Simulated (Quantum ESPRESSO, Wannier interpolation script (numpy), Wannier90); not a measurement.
# Hf: Hall response under strain, part 2 of 2

Aim: follow the Hall conductivities of Hf as the cell is strained.

Quantum ESPRESSO and Wannier90; PBE, plane waves, spinors with spin–orbit coupling; Wannier interpolation.

So far. Step 6 (Interpolation on dense meshes): On the meshes from coarse to fine the spin Hall component z:xy at 300 K reads -374, -375 and -374 (hbar/e) S/cm. The last step changes it by under 1 %, so at the Fermi energy the sum has settled for this model. Step 7 (SCF on spinors, Quantum ESPRESSO): The run, held to time reversal, converged; its Fermi energy lies at 14.66 eV on this program's zero.

## Step 9: Sums over the zone

Level of this step: Wannier interpolation of PBE plane-wave DFT on spinors with spin-orbit coupling, PseudoDojo norm-conserving fully relativistic potentials; rigid bands, intrinsic parts (Wannier interpolation script (numpy)).

The same sums are made on Wannier90's model.

Contents of berry.in:

```
seed = w
model = wannier90
reduce_mesh = true
fermi_energy = 14.66328
temperature = 300
threads = 4
electrons = 8
meshes = 30 30 18  60 60 36  90 90 54
outer_window = 7.05 49.48
frozen_window = 7.05 17.66
l_leaves_out = 2 5  # p shells of the metals
broadening = 0.1
```

On the command line:

```bash
> python berry.py berry.in
```

The program printed:

```text
Wannier interpolation of Berry-phase quantities

 bands 74, functions 36, k-points 75 (5 5 3), neighbours 8
 states in the outer window: 68 to 72; frozen: 14 to 20
 subspace: Omega_I = 39.8123 A^2 [...]; least singular value of the projections 3.06e-02; [...]; share on the trial orbitals 0.9558
 total spread 67.8383 A^2
   n      centre (A)                     spread (A^2)
   1    0.0000    1.8837    1.2139     2.3370
   2    0.0000    1.8837    1.2139     2.3370
   3    0.0000    1.8837    1.2139     2.7311
   4    0.0000    1.8837    1.2139     2.7311
   5    0.0000    1.9092    1.2139     2.5639
   6    0.0000    1.9092    1.2139     2.5639
[...]
sums are averaged over 48 operations of the point group (24 with time reversal)
 Fermi level of the model for 8 electrons at 300 K: 14.6364 eV (-27 meV from the typed one)
 model ready after 5 s

 anomalous Hall conductivity at the Fermi level (S/cm)
   mesh            T = 0: yz          zx          xy    |  T: yz          zx          xy       seconds   points summed
   30   30   18          0.0         0.0         0.0  |         0.0         0.0         0.0      10.0     16200
   60   60   36          0.0         0.0         0.0  |         0.0         0.0         0.0       6.4      9975
   90   90   54          0.0         0.0         0.0  |         0.0         0.0         0.0      17.0     27750
 mesh 30 30 18: spin Hall z:xy x:yz y:zx    -503.2     -31.4     118.5; orbital    3067.7    5087.8    5049.5; Nernst   0.000   0.000   0.000
 mesh 60 60 36: spin Hall z:xy x:yz y:zx    -513.6     -34.9     119.7; orbital    3065.2    5091.0    5048.5; Nernst   0.000   0.000   0.000
 mesh 90 90 54: spin Hall z:xy x:yz y:zx    -512.2     -29.8     119.9; orbital    3065.5    5090.9    5047.8; Nernst   0.000   0.000   0.000
 largest part removed by the averaging on the shifted mesh 30 30 18 (noise of model and mesh): ahc 0, shc 10, ohc 4

 at the Fermi level, T = 300 K: states below 8.000, density of states 1.427 /eV a cell
[...]
plasma energies xx yy zz (eV):    4.202    4.202    3.735
[...]
spin Hall conductivity ((hbar/e) S/cm); rows current, columns field
   x         0.0        0.0        0.0
             0.0        0.0      -29.8
             0.0     -119.9        0.0
   y         0.0        0.0       29.8
             0.0        0.0        0.0
           119.9        0.0        0.0
   z         0.0     -512.2        0.0
           512.2        0.0        0.0
             0.0        0.0        0.0
 orbital (atom-centred) Hall conductivity ((hbar/e) S/cm); rows current, columns field
   x         0.0        0.0        0.0
             0.0        0.0     5090.9
             0.0    -5047.8        0.0
   y         0.0        0.0    -5090.9
             0.0        0.0        0.0
          5047.8        0.0        0.0
   z         0.0     3065.5        0.0
         -3065.5        0.0        0.0
             0.0        0.0        0.0
[...]
done after 39 s
```

It took 39 s on 4 threads of Arm Neoverse V2, shared host; peak memory 0.43 GiB.

Counting electrons on the dense mesh moves the Fermi energy by -27 meV from the typed one; the mesh and smearing of the self-consistent run and the miss of the model all enter. All sums of the script use the moved value.

The model follows the run's bands within 1.5 eV of the Fermi energy to 38 meV r.m.s. and 150 meV at worst, inside the 50 and 400 meV that were set as limits.

On the meshes from coarse to fine the spin Hall component z:xy at 300 K reads -503, -514 and -512 (hbar/e) S/cm. The last step changes it by under 1 %, so at the Fermi energy the sum has settled for this model.

## Step 10: The other members

The remaining members follow the same steps, on meshes that follow the cell. Their meshes and the values on the three meshes of the zone sum are listed; a run whose values don't stand shows the reason.

```csv
run,SCF mesh,Wannier mesh,finest sum,spin Hall value on the three meshes
axial strain -0.020,8×8×4,5×5×3,90×90×54,"-434, -440, -442"
axial strain +0.020,8×8×4,5×5×3,90×90×54,"-370, -369, -370"
axial strain +0.040,8×8×4,5×5×3,90×90×54,"-393, -392, -393"
```

## Step 11: Trends

```csv
run,spin Hall conductivity ((hbar/e) S/cm),"miss along the path near the Fermi energy, r.m.s. (eV)"
unstrained,-374,0.0281
axial strain -0.040,-512,0.0378
axial strain -0.020,-442,0.0271
axial strain +0.020,-370,0.0384
axial strain +0.040,-393,0.0393
```

The runs together, line z:xy. The spin Hall conductivity, z:xy by shift of the Fermi energy, zero at the neutral filling; values in (hbar/e) S/cm:

```csv
shift of the Fermi energy (eV),unstrained,axial strain -0.040,axial strain -0.020,axial strain +0.020,axial strain +0.040
-1.50,856,996,1136,839,640
-1.25,910,509,679,1253,1479
-1.00,519,264,401,650,810
-0.75,294,43.8,173,416,534
-0.50,-29.2,-132,-74.4,-7.8,11
-0.25,-456,-494,-488,-441,-417
0.00,-374,-512,-442,-370,-393
0.25,261,103,206,254,208
0.50,82.3,-151,53.6,-37.9,-130
0.75,-414,-660,-616,-327,-198
1.00,-1076,-604,-902,-803,-490
1.25,-1132,-745,-1007,-1137,-1060
1.50,-812,-778,-731,-959,-1240
```

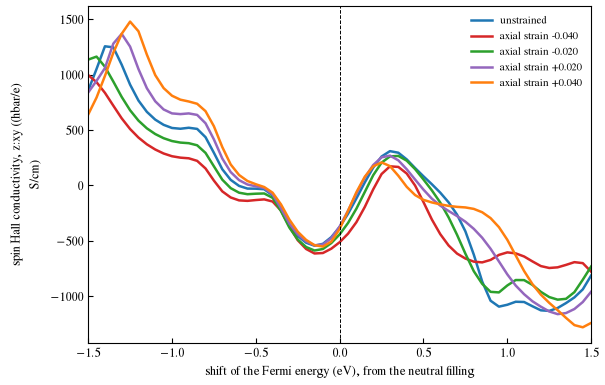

Spin Hall conductivity, z:xy against shift of the Fermi energy.

The three components z:xy, x:yz and y:zx, in (ħ/e) S/cm:

```csv
run,z:xy,x:yz,y:zx
unstrained,-374,-77,126
axial strain -0.040,-512,-30,120
axial strain -0.020,-442,-52,129
axial strain +0.020,-370,-103,111
axial strain +0.040,-393,-136,66
```

## Step 12: A fit, tried on a run left out

If no state crosses the Fermi energy abruptly, the value should move smoothly with the strain ε, and a parabola σ = c0 + c1 ε + c2 ε² should hold the slope and its change. Runs flagged as in doubt, or whose last mesh step exceeds 10 %, are not used. The run “unstrained” is left out of the fit.

```csv
ε,computed ((hbar/e) S/cm),fit,residual
-0.040,-512,-514,2
-0.020,-442,-437,-5
0.020,-370,-375,5
0.040,-393,-390,-2
```

Least squares gives c0 = -390.5, c1 = 1550 and c2 = -38750 (hbar/e) S/cm, with an r.m.s. residual of 4.0. At ε = 0.000 the fit gives (-390.5) + (1550) × (0.000) + (-38750) × (0.000)² = -390, and the run left out has -374.

## Step 13: Summary of results

| Item | Value |
| --- | --- |
| spin Hall conductivity z:xy, unstrained | -374 (hbar/e) S/cm |
| spin Hall conductivity z:xy, axial strain -0.040 | -512 (hbar/e) S/cm |
| spin Hall conductivity z:xy, axial strain -0.020 | -442 (hbar/e) S/cm |
| spin Hall conductivity z:xy, axial strain +0.020 | -370 (hbar/e) S/cm |
| spin Hall conductivity z:xy, axial strain +0.040 | -393 (hbar/e) S/cm |

In words: The component that moves most, z:xy, spans -512 to -370 (ħ/e) S/cm over the 5 runs whose values stand. Atoms moved with the cell and were not relaxed. The fit misses the run left out by 16 (hbar/e) S/cm, against a spread of 142 over the series. All runs share the errors of the recipe, which such a test can't show. Axial strain changes the main axis by the stated share at fixed volume. Only the intrinsic part is computed; wherever there are carriers, scattering adds side-jump and skew parts of either sign.

[Logs and program files are shortened in this print: banners, set-up blocks, solver, clock and traceback lines can be left out without a mark of their own.]

[Logs are printed without paths, hosts, clocks, repeated set-up lines and the standing remarks that a program may print on its own settings, such as how far it seeks lower states.]

[Hosts, paths, dates, database ids (printed as entryN), source tags and the programs' standing remarks are cut or masked in the printed files.]

[Where a cell is said to come from a database of computed structures, the database is the Materials Project.]

[Lattice constants of own cells that a recipe calls measured were typed without a cited source.]

[This study's Quantum ESPRESSO runs used version 7.5.]
